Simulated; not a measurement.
# Zone-centre vibrations of Al₂O₃

Corundum (Al₂O₃) in the trigonal space group R3̄c, with a = 4.808 Å and c = 13.121 Å. Zone-centre modes computed with PBE by linear response, at the computed lattice constants. Each line is drawn with a width of 8 cm⁻¹, chosen for the plot; the lines are those of transverse modes, and the longitudinal ones of polar modes lie higher.

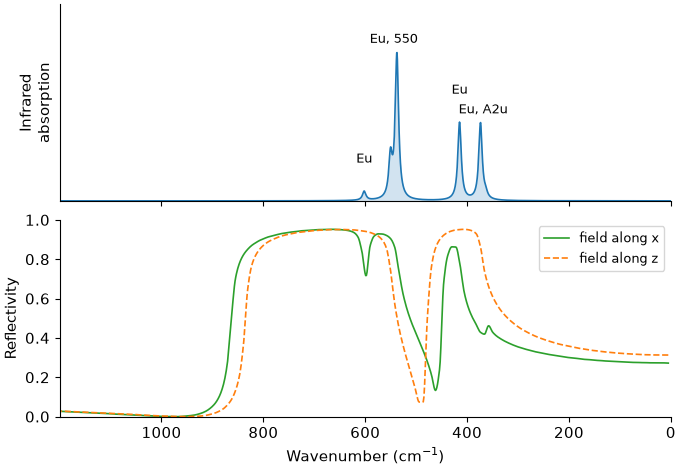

The primitive cell has ten atoms, so there are 27 optical modes at the zone centre; they fall on 18 frequencies. The strongest infrared line is the Eu one at 537.8 cm⁻¹. With the field along x more than 80 % of the light is reflected from about 415 to 440 cm⁻¹, from about 540 to 595 cm⁻¹ and from about 605 to 845 cm⁻¹: reststrahlen bands. The reflectivity treats each mode as an oscillator whose damping is assumed to be 2 % of its frequency.

Run time: 88 s on 4 threads of Arm Neoverse V1, shared host (DFPT phonons, PBE, Al2O3, 10 atoms, k-mesh 6×6×6, cutoff 420 eV).
